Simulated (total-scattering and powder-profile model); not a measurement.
# When intensities mislead: texture in Bi₃ClO₄

Bi₃ClO₄, monoclinic, space group C2/c (No. 15); a = 19.281 Å, b = 5.648 Å, c = 5.695 Å and β = 105.7°. The lines were simulated for Cu Kα₁ and Kα₂ radiation, once for crystallites that point in all directions alike and once for a sample with a preferred orientation. Lines that stand closer than their width are drawn as one, and each pattern is scaled to its own strongest.

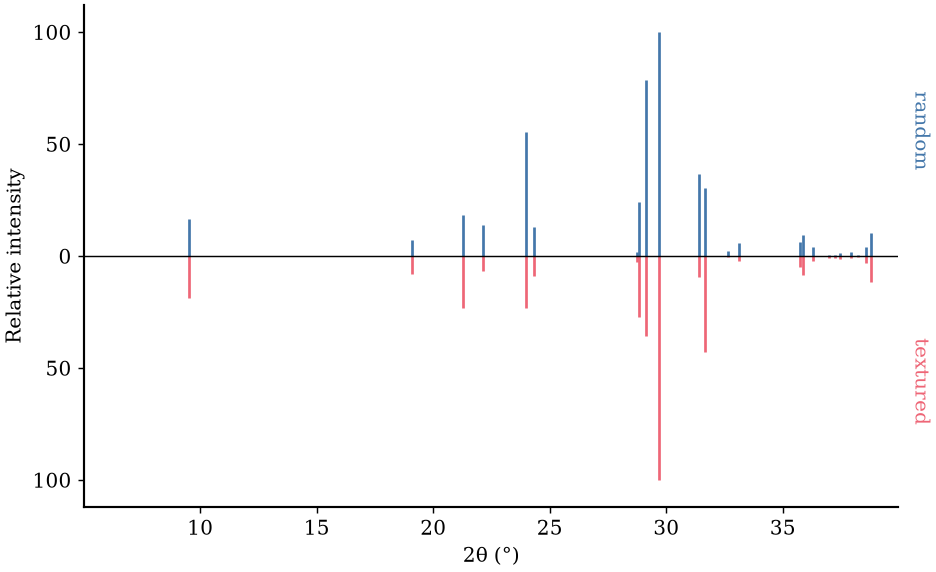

(311) at 29.1° changes most, from 79 % to 36 % of the strongest peak. The texture follows the March–Dollase function with parameter 1.5, over 1: crystallites lie mostly with (001) planes standing on the sample's surface, as needles do, and reflections of planes near to (001) lose. Positions don't change, so such a pattern still fits the lattice but not the intensities that the structure alone would give.
